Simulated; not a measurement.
## Single-point calculation, with input and output: Al16In15Sb32Mo (charge +1) (part 1 of 2)

The run: single-point calculation of Al16In15Sb32Mo (defect cell, 64 atoms in the cell, total charge +1). Method and program: DFT PBE, scalar-relativistic, plane waves, PAW, spin-polarised.

The structure derives from a Materials Project entry.

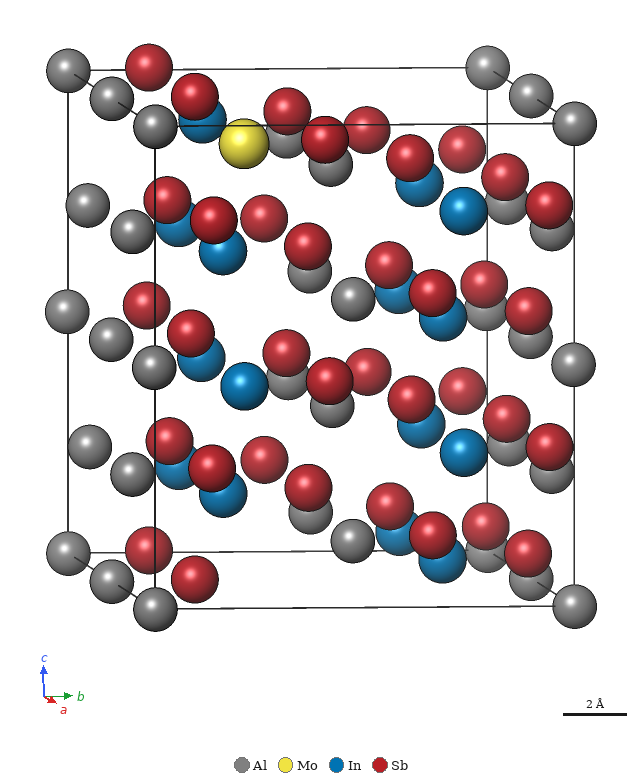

Figure 1. The input geometry (spheres-only view of the cell of the calculation, seen slightly off an axis).

**Key numbers**

```json
{"quantity": "outcome", "value": "converged"}
{"quantity": "electrons treated", "value": "736"}
{"quantity": "free energy", "value": "−305029.8663 eV"}
{"quantity": "Fermi energy", "value": "6.472 eV"}
{"quantity": "gap on the k-point mesh", "value": "0.26 eV"}
{"quantity": "net moment of the cell", "value": "2.00 μB"}
{"quantity": "integrated absolute moment", "value": "2.57 μB"}
{"quantity": "largest force (length of the vector)", "value": "0.092 eV/Å"}
{"quantity": "hardware", "value": "8 threads of Arm Neoverse V1, 24 GiB of memory available, shared host"}
{"quantity": "wall time", "value": "2.7 min (CPU time 21 min)"}
{"quantity": "peak memory", "value": "5 GiB"}
```

The program warns: the state was not tested for a lower one. The k-point mesh is coarse for a cell of this size, so the results may not be converged.

**Input file**
```yaml
crystal:
  lattice:
    - [4.552476, 7.885119, 0.0]
    - [0.0, -2.628373, -14.805844]
    - [-13.657429, 7.88512, -1.0e-06]
  atoms:
    - { symbol: Al, position: [0.9991793139, 1.0012664779, 0.9987941583] }
    - { symbol: Al, position: [0.5027338255, 1.0004950966, 0.9990361448] }
    - { symbol: Al, position: [0.7496725854, 0.9986862399, 0.7521316521] }
    - { symbol: Al, position: [0.6262714119, 0.4967146393, 0.8744150936] }
    - { symbol: Al, position: [0.2492144677, 0.9955824876, 0.7489085113] }
    - { symbol: Al, position: [0.1224382776, 0.4964857048, 0.8744472264] }
    - { symbol: Al, position: [0.5001346157, 0.9993573591, 0.4999606291] }
    - { symbol: Al, position: [0.3749349026, 0.4989902046, 0.6242442498] }
    - { symbol: Al, position: [0.999506142, 0.9983037431, 0.4997428987] }
    - { symbol: Al, position: [0.8746702179, 0.4990053866, 0.6238824178] }
    - { symbol: Al, position: [0.2504035005, 1.0002300471, 0.2487928763] }
    - { symbol: Al, position: [0.124800584, 0.4995832147, 0.3742230685] }
    - { symbol: Al, position: [0.749943773, 0.9982788827, 0.2496120228] }
    - { symbol: Al, position: [0.6256805091, 0.5004836907, 0.3746021632] }
    - { symbol: Al, position: [0.8758268948, 0.4977398934, 0.1233406947] }
    - { symbol: Al, position: [0.3752439376, 0.5009007122, 0.1251199973] }
    - { symbol: Mo, position: [0.8124288583, 0.2513765659, 0.940340704], spin: 1.2 }
    - { symbol: In, position: [0.3142135307, 0.2556242492, 0.9333682165] }
    - { symbol: In, position: [0.5647012083, 0.2524676121, 0.6895336077] }
    - { symbol: In, position: [0.437403371, 0.7475912074, 0.8129202735] }
    - { symbol: In, position: [0.061135493, 0.2518137973, 0.6894476356] }
    - { symbol: In, position: [0.9366853912, 0.7494431937, 0.8123980581] }
    - { symbol: In, position: [0.3128947998, 0.2530810494, 0.4391561988] }
    - { symbol: In, position: [0.1873027716, 0.7502930567, 0.5624301914] }
    - { symbol: In, position: [0.8131840472, 0.2523460636, 0.4379377758] }
    - { symbol: In, position: [0.6879663606, 0.751789091, 0.5636069215] }
    - { symbol: In, position: [0.0602054456, 0.2519952145, 0.1863166547] }
    - { symbol: In, position: [0.9377780515, 0.7498967666, 0.311920661] }
    - { symbol: In, position: [0.5660944211, 0.2527146023, 0.1872323932] }
    - { symbol: In, position: [0.4379144169, 0.7518179433, 0.313087241] }
    - { symbol: In, position: [0.6882246846, 0.7504457362, 0.0623261954] }
    - { symbol: In, position: [0.1886627658, 0.7516873051, 0.0615562753] }
    - { symbol: Sb, position: [0.6703091942, 0.6769042954, 0.8915490065] }
    - { symbol: Sb, position: [0.167241872, 0.6773582197, 0.8913312294] }
    - { symbol: Sb, position: [0.4192971999, 0.6787694603, 0.6408352482] }
    - { symbol: Sb, position: [0.2937881424, 0.1759834367, 0.7641305913] }
    - { symbol: Sb, position: [0.9192910873, 0.6788996061, 0.6408082792] }
    - { symbol: Sb, position: [0.794915571, 0.1828632786, 0.7801462527], spin: 0.2 }
    - { symbol: Sb, position: [0.1698591006, 0.679311275, 0.3908650959] }
    - { symbol: Sb, position: [0.0433570445, 0.1787886142, 0.5167829414] }
    - { symbol: Sb, position: [0.6698758809, 0.6804946714, 0.3916476434] }
    - { symbol: Sb, position: [0.5453718706, 0.1799320861, 0.5169784496] }
    - { symbol: Sb, position: [0.9210794482, 0.6789757701, 0.139382156] }
    - { symbol: Sb, position: [0.7945572447, 0.1787713672, 0.2662277023] }
    - { symbol: Sb, position: [0.4198397448, 0.6810429434, 0.141383062] }
    - { symbol: Sb, position: [0.2950064777, 0.1811191165, 0.2649467939] }
    - { symbol: Sb, position: [0.5593592205, 0.1864529057, 0.0089351946], spin: 0.2 }
    - { symbol: Sb, position: [0.0336659542, 0.1862253276, 0.008314069], spin: 0.2 }
    - { symbol: Sb, position: [0.8592240549, 0.4346732352, 0.9530759698], spin: 0.2 }
    - { symbol: Sb, position: [0.3618201422, 0.4481212202, 0.9542535358] }
    - { symbol: Sb, position: [0.6112829915, 0.4454177246, 0.7032730206] }
    - { symbol: Sb, position: [0.4851225985, 0.9419846575, 0.8291744074] }
    - { symbol: Sb, position: [0.1105116502, 0.4450328494, 0.7032273422] }
    - { symbol: Sb, position: [0.9860065777, 0.9430860511, 0.8287843111] }
    - { symbol: Sb, position: [0.3614470215, 0.4459265131, 0.4532834545] }
    - { symbol: Sb, position: [0.2358622658, 0.9438348397, 0.5780210343] }
    - { symbol: Sb, position: [0.8610979856, 0.4455208844, 0.4531170396] }
    - { symbol: Sb, position: [0.7361668691, 0.9459994331, 0.5807620147] }
    - { symbol: Sb, position: [0.1117097737, 0.4454533106, 0.203380878] }
    - { symbol: Sb, position: [0.9866461097, 0.9437802397, 0.3281585025] }
    - { symbol: Sb, position: [0.6118602727, 0.4465212091, 0.203307996] }
    - { symbol: Sb, position: [0.4855664681, 0.9455664617, 0.3286664838] }
    - { symbol: Sb, position: [0.7365928934, 0.9443774528, 0.0785376279] }
    - { symbol: Sb, position: [0.2370458531, 0.9471465379, 0.0769222988] }
magnetization:
  spin_polarized: true
total_charge: 1
basis:
  ecutwfc: 420
  fft_grid_basis: typed
kpoints:
  mp_grid: { grid: [1, 1, 1] }
hamiltonian:
  xc: pbe
  pseudopotentials: { kind: paw }
scf:
  occupations: { method: gaussian, width: 0.05 }
output:
  forces: true
  stress: false
  eigenvalues: true
  bader: true
  write_density: true
  volumetric_format: npy
  populations: true
```

Run as:
```bash
dft run input.yaml --threads 8 --pin off --max-ram 16384MiB --backend cpu --events-out ev --progress --plain --runs-dir out
```

**Output**
```
Engine: dft, aarch64-unknown-linux-gnu
Pseudopotentials: kind: paw
Pseudopotential: Al, paw, valence charge 3, recommended cutoff 420 eV (normal), Al.paw
Pseudopotential: Mo, paw, valence charge 14, recommended cutoff 420 eV (normal), Mo.paw
Pseudopotential: In, paw, valence charge 13, recommended cutoff 420 eV (normal), In.paw
Pseudopotential: Sb, paw, valence charge 15, recommended cutoff 420 eV (normal), Sb.paw
Functional definition: PBE
  parameter kappa = 0.804
  parameter beta = 0.06672455060314922
  exchange = pbe_x(kappa = kappa, mu = beta*pi^2/3)
  correlation = pbe_c(beta = beta)
Crystal: 64 atoms, lattice volume = 2125.931 Å³
Basis set: ecut = 420 eV, 41609 PW (Γ), exchange–correlation on 128×216×216 points (8 copies of the dense FFT grid, shifted against one another)
Bands: 443, of which v1, the nominal top of the filled ones, is band 368 counted from 1 (367 counted from 0)
Symmetry: 1 space group operations
Space group: P1 (ITA 1), of the structure as read, at distance tolerance 1.3e-4 Å
Magnetic group: BNS 1.1 (UNI 1), of the structure as read, at distance tolerance 1.3e-4 Å
k-points: 1
Non-local potential: Al, projectors of the file, l = 0: 2, l = 1: 2, l = 2: 1
Non-local potential: Mo, projectors of the file, l = 0: 3, l = 1: 2, l = 2: 2, l = 3: 1
Non-local potential: In, projectors of the file, l = 0: 2, l = 1: 2, l = 2: 2, l = 3: 2
Non-local potential: Sb, projectors of the file, l = 0: 2, l = 1: 2, l = 2: 2, l = 3: 2
PAW form: soft (Blöchl's): semilocal exchange-correlation on the pseudo side does not see the compensation charge
PAW one-centre angular grid: Al, 110 points (default); XC on 64 Gauss nodes
PAW one-centre angular grid: Mo, 590 points (default); XC on 64 Gauss nodes
PAW one-centre angular grid: In, 590 points (default); XC on 64 Gauss nodes
PAW one-centre angular grid: Sb, 590 points (default); XC on 64 Gauss nodes
Initial density: superposition of atomic densities (chi_scale 0.1, normalization cell)
Starting moments: Σ|m| = 2 μB on 5 of 64 sites
Initial wavefunctions: pseudopotential atomic-orbital guess
Functional: x = pbe(κ = 0.804, μ = 0.2195149727645171), c = pbe(β = 0.06672455060314922)
iter 1 solved again at ethr=2.75e-3 eV; its pass at ethr=3.10e-3 eV (dr2=2.02e1 eV) is discarded
SCF iter   1: F=—  HF=-305031.449335 eV  |F-HF|=—  |Δ(HF+E_count)|=         —  Δρ=1.35e-2 (↑1.31e-2 ↓1.35e-2)  dr2=2.02e1  dr2_m=9.93e-2  M=1.987 μB ∫|m|=2.171 μB  β_m=0.30  ethr=2.75e-3  ⟨swp⟩=2.0  Hψ=4379  notcnv=0
Mixer restart at iter 1: flushing history
preconditioner: auto → Resta (q_TF=auto, 2.286 Å⁻¹)  ε∞=3.4  [insulator: Δε(μ)=0.169 eV  Ē_g=10.462 eV  σ=0.050 eV  W_gap=0.98  n_scr=430 (ndim 8)  ℏωp=16.3 eV  f_vac=0.001  D(μ)=1.61/eV (n_scr^D=0)  ε∞_Penn≈3.4]
spin=Collinear: Resta preconditioning applied to the charge; magnetization (m = ρ↑ − ρ↓) channel mixes plain (no charge-response kernel on spin).
SCF iter   2: F=—  HF=-305030.269747 eV  |F-HF|=—  |Δ(HF+E_count)|=    1.18e0  Δρ=1.00e-2 (↑9.84e-3 ↓1.00e-2)  dr2=1.03e1  dr2_m=6.60e-2  M=2.000 μB ∫|m|=2.242 μB  β_m=0.65  ethr=2.75e-3  ⟨swp⟩=4.0  Hψ=1044  notcnv=0
SCF iter   3: F=—  HF=-305029.747220 eV  |F-HF|=—  |Δ(HF+E_count)|=   5.23e-1  Δρ=2.60e-3 (↑2.25e-3 ↓2.60e-3)  dr2=1.75e0  dr2_m=4.40e-3  M=2.000 μB ∫|m|=2.481 μB  β_m=0.62  ethr=1.40e-3  ⟨swp⟩=4.0  Hψ=1261  notcnv=0  defer=68
SCF iter   4: F=—  HF=-305029.782213 eV  |F-HF|=—  |Δ(HF+E_count)|=   3.50e-2  Δρ=1.05e-3 (↑1.05e-3 ↓8.68e-4)  dr2=1.53e-1  dr2_m=1.57e-3  M=2.000 μB ∫|m|=2.521 μB  β_m=0.69  ethr=2.38e-4  ⟨swp⟩=3.0  Hψ=1710  notcnv=0  defer=138
SCF iter   5: F=—  HF=-305029.838095 eV  |F-HF|=—  |Δ(HF+E_count)|=   5.59e-2  Δρ=3.44e-4 (↑3.33e-4 ↓3.44e-4)  dr2=2.57e-2  dr2_m=4.13e-5  M=2.000 μB ∫|m|=2.540 μB  β_m=0.78  ethr=2.08e-5  ⟨swp⟩=2.0  Hψ=1700  notcnv=0  defer=138
SCF iter   6: F=—  HF=-305029.861554 eV  |F-HF|=—  |Δ(HF+E_count)|=   2.35e-2  Δρ=1.47e-4 (↑1.47e-4 ↓1.46e-4)  dr2=1.15e-2  dr2_m=7.97e-6  M=2.000 μB ∫|m|=2.551 μB  β_m=0.76  ethr=3.49e-6  ⟨swp⟩=2.0  Hψ=1146  notcnv=0  defer=138
SCF iter   7: F=—  HF=-305029.864901 eV  |F-HF|=—  |Δ(HF+E_count)|=   3.35e-3  Δρ=7.13e-5 (↑7.10e-5 ↓7.13e-5)  dr2=1.25e-3  dr2_m=2.62e-6  M=2.000 μB ∫|m|=2.554 μB  β_m=0.82  ethr=1.57e-6  ⟨swp⟩=2.0  Hψ=1067  notcnv=0  defer=138
SCF iter   8: F=—  HF=-305029.866197 eV  |F-HF|=—  |Δ(HF+E_count)|=   1.30e-3  Δρ=2.44e-5 (↑2.44e-5 ↓2.43e-5)  dr2=1.79e-4  dr2_m=1.58e-7  M=2.000 μB ∫|m|=2.554 μB  β_m=0.77  ethr=1.70e-7  ⟨swp⟩=2.0  Hψ=1146  notcnv=0  defer=138
SCF iter   9: F=—  HF=-305029.866311 eV  |F-HF|=—  |Δ(HF+E_count)|=   1.14e-4  Δρ=8.51e-6 (↑8.51e-6 ↓8.45e-6)  dr2=2.35e-5  dr2_m=1.63e-8  M=2.000 μB ∫|m|=2.554 μB  β_m=0.77  ethr=2.43e-8  ⟨swp⟩=2.0  Hψ=1518  notcnv=0  defer=138
SCF iter  10: F=—  HF=-305029.866302 eV  |F-HF|=—  |Δ(HF+E_count)|=   8.92e-6  Δρ=3.54e-6 (↑3.54e-6 ↓3.27e-6)  dr2=2.35e-6  dr2_m=5.88e-9  M=2.000 μB ∫|m|=2.554 μB  β_m=0.80  ethr=3.20e-9  ⟨swp⟩=2.0  Hψ=1146  notcnv=0  defer=138
SCF iter  11: F=—  HF=-305029.866306 eV  |F-HF|=—  |Δ(HF+E_count)|=   3.08e-6  Δρ=1.48e-6 (↑1.48e-6 ↓1.39e-6)  dr2=4.37e-7  dr2_m=1.88e-9  M=2.000 μB ∫|m|=2.554 μB  β_m=0.79  ethr=3.20e-10  ⟨swp⟩=2.0  Hψ=1624  notcnv=0  defer=138
SCF iter  12: F=—  HF=-305029.866306 eV  |F-HF|=—  |Δ(HF+E_count)|=   5.14e-7  Δρ=6.99e-7 (↑6.61e-7 ↓6.99e-7)  dr2=1.06e-7  dr2_m=1.55e-10  M=2.000 μB ∫|m|=2.554 μB  β_m=0.81  ethr=5.94e-11  ⟨swp⟩=2.5  Hψ=1624  notcnv=0  defer=138
SCF iter  13: F=—  HF=-305029.866306 eV  |F-HF|=—  |Δ(HF+E_count)|=   1.03e-7  Δρ=3.63e-7 (↑3.63e-7 ↓3.05e-7)  dr2=3.07e-8  dr2_m=8.07e-11  M=2.000 μB ∫|m|=2.554 μB  β_m=0.84  ethr=1.44e-11  ⟨swp⟩=2.0  Hψ=1624  notcnv=0  defer=138
SCF iter  14: F=-305029.866306 eV  HF=-305029.866306 eV  |F-HF|=3.09e-9  |Δ(HF+E_count)|=   2.21e-8  Δρ=1.58e-7 (↑1.58e-7 ↓1.55e-7)  dr2=9.33e-9  dr2_m=3.63e-12  M=2.000 μB ∫|m|=2.554 μB  ethr=4.18e-12  ⟨swp⟩=10.0  Hψ=4962  notcnv=0
SCF 1 converged in 14 iterations: F = -305029.866306 eV  dr2 = 9.33e-9
  greatest PAW one-centre occupation: 0.999 electrons in one spin orbital (limit 2), on the Mo atom at site 16 (counted from 0), in its partial waves of l = 0
```

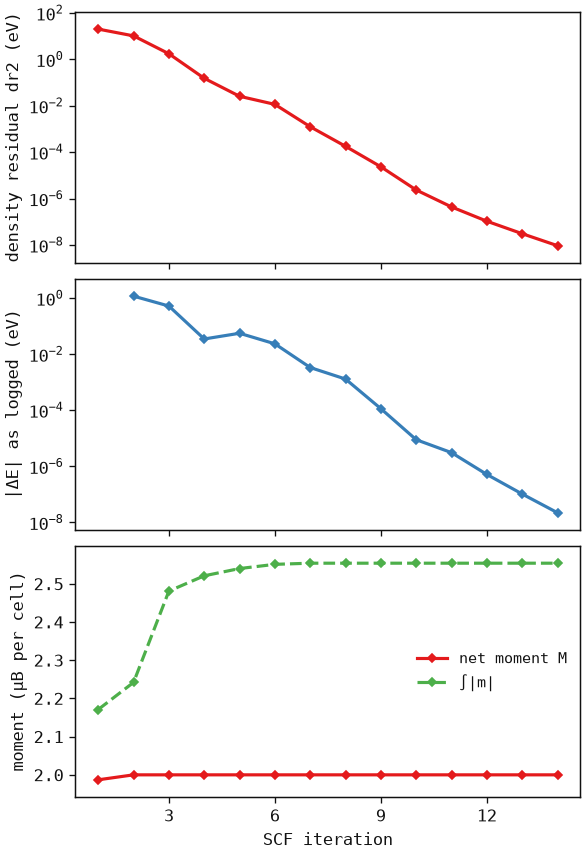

Figure 2. Convergence of the self-consistent field: density residual dr2, size of the energy change and magnetic moment against the SCF iteration. The residual falls at every step. The net moment stays at 2.0 μB per cell.

```
SCF converged after 14 iterations
Magnetization: 2.0001 μB (369.0001 up, 366.9999 down)
Absolute magnetization: 2.5717 μB (∫|ρ↑−ρ↓|, with the PAW one-centre terms)
Spin contamination: 0.0634 ħ² per cell (⟨S²⟩ above its minimum at these occupations)
Per-site moments (μB) at R_I (Å): [(0.010398640778251011, 1.1311316634714756), (0.009250998086940654, 1.1312521015418855), (0.007408652149138541, 1.1278627754994421), (0.01042246252098314, 1.1005850198220555), (-0.00033888203202140667, 1.101785142584812), (0.009997704622184552, 1.1047266670506304), (0.0005353503111463839, 1.1029185241129067), (0.000721676898119798, 1.0980378402886062), (0.00048530971125275744, 1.1023823064143288), (-0.0004415657190242071, 1.0987607588764263), (0.00016499266274701046, 1.1047886161739695), (0.000108163409364474, 1.0977265960655034), (-0.0002947477380963447, 1.102390982493847), (-7.644325605943091e-5, 1.0994856189856712), (0.00977701299094107, 1.1068987862023505), (-0.0004166392283672365, 1.1002339354860389), (1.2503372248199471, 1.0863831084390285), (0.019405338420218313, 1.1642311261342995), (0.015060926685456557, 1.1702862709728612), (-0.00010501660518137903, 1.1609120111348135), (0.013265807016521356, 1.1718278108402933), (0.0003657962082777341, 1.1608967711907168), (0.0026198254881172355, 1.1766993303189375), (0.00024394440454415093, 1.1615234878694838), (0.0002473052123725056, 1.1670993003517678), (-0.00022977499684427154, 1.1644580612301472), (0.01381837304677635, 1.1730522298924615), (0.001179720723359657, 1.1672992199210737), (0.01332645785356251, 1.170921449255266), (0.000580505984579066, 1.1619968847636708), (-8.278225757997498e-5, 1.1614399329800549), (0.0002919032440795072, 1.1596572324015315), (-0.001859364790269448, 1.1005850198220555), (-0.0015906118034042312, 1.1047266670506304), (0.0005962372399924165, 1.0980378402886062), (0.032553921576139434, 1.101785142584812), (-0.00045983836724930015, 1.0987607588764263), (-0.016619006183186402, 1.0885940568544488), (0.00027782946376095753, 1.0977265960655034), (-0.001840683803126539, 1.1023823064143288), (-0.0005609897196122343, 1.0994856189856712), (-0.00037789944246128973, 1.1029185241129067), (-0.00036537432985770025, 1.1068987862023505), (0.0048307988783024775, 1.102390982493847), (-0.00036299968036819253, 1.1002339354860389), (-0.0012875639700947556, 1.1047886161739695), (-0.0263486392938989, 1.0863831084390285), (-0.02553777582973473, 1.0872752938380204), (-0.019507895150109034, 1.1195958575558915), (0.00830421045988233, 1.1298707099093739), (0.0012228473542582755, 1.1298443306845813), (-0.0018264341749262775, 1.1312521015418855), (0.0007031859853216549, 1.1304900497969597), (-9.197888261615217e-5, 1.1305737820301616), (0.0007715918130527958, 1.1308074176184353), (0.0004834260238127023, 1.1287579490693531), (-0.0007293223786581427, 1.130111166342792), (-0.000891636689153441, 1.132895953264798), (0.0013870003117825685, 1.1303396650339785), (-0.0011846454960458435, 1.1344005104279773), (0.00032136342305454806, 1.1326862545825835), (-0.0005204892548588854, 1.1337938386705402), (-0.0019938158235222633, 1.1325566965220293), (-0.002480958499226288, 1.1356691144630138)]
Free energy (F): -305029.866306 eV
Harris-Foulkes:  -305029.866306 eV  (|F-HF|=3.09e-9)
Internal energy: -305029.866253 eV  (E = F + TS)
E sigma→0 (E₀):  -305029.866280 eV
Entropy (-TS):   -0.000053 eV (-0.001 meV/atom)
Fermi energy:    6.472235 eV
--- Per-component energies (eV) ---
  E_band       = -8006.444561
  E_kinetic    = 11048.919592
  E_local      = -87082.775494  (includes V_loc(G=0)·N_el)
  E_nonlocal   = 17442.111093
  E_hartree    = 38238.136616
  E_xc         = -8435.783601
  E_vxc        = -5206.923152  (∫ρ·V_xc dr)
  E_paw        = -219472.184570  (= ΣΔE_a)
  E_vpaw       = -20684.050172  (= ΣTr[D̂ρ^β])
  E_aug_tail   = 0.000346  (compensation charges beyond the density's cutoff)
  E_ewald      = -56768.290235
  E_smearing   = -0.000053  (= −TS)
  E_closure    = 0.000000  (closes the sum)
  E_deformation_potential = 11.731479  (in the stress; not in F)
  Σ components = -305029.866306   (vs F -305029.866306, Δ=0.00e0)
```
